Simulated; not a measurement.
# Which transitions make the dielectric constant of AlAs?

AlAs, cubic, space group F4̄3m (No. 216), a = 5.661 Å. The run used PBE, from independent transitions between the bands, on a mesh of 14 × 14 × 14 k-points, with Gaussian lines of 0.25 eV full width.

All transitions between bands add to the electrons' share of the dielectric constant, ε∞, each weighted by the inverse of its energy.

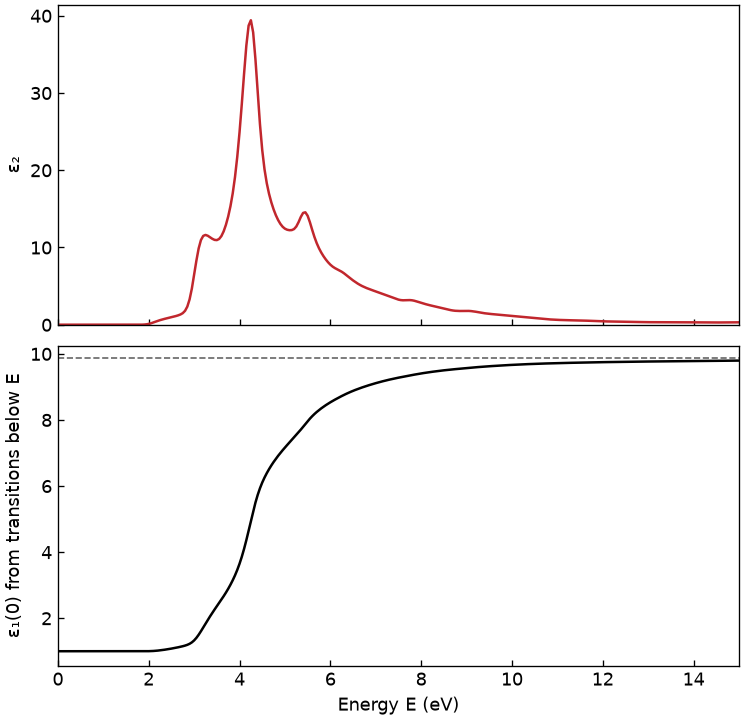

The lower curve adds up the transitions by ε₁(0) = 1 + (2/π) ∫ ε₂(E)/E dE, from zero to the energy on the axis. The dashed line marks where the run's own curve of ε₁ starts, 9.87. Half of what exceeds 1 is reached at 4.3 eV; transitions above 8 eV add 0.47. The integral ends at 9.79, within one per cent of that line. Weighted with E instead of 1/E, the same integral counts electrons: up to 15 eV it comes to 7.2 electrons for each AlAs.

Local fields, left out here, as a rule lower ε∞. Excitons are missing, so measured absorption is stronger near its onset. PBE as a rule gives too small a gap, and with it too large a dielectric constant.

Values given without a source come from calculations.

The run (SCF and optical response, PBE, AlAs, 2 atoms, k-mesh 7×7×7, cutoff 420 eV, dense mesh 14×14×14) took 7.6 s on 4 threads of Arm Neoverse V2, shared host.
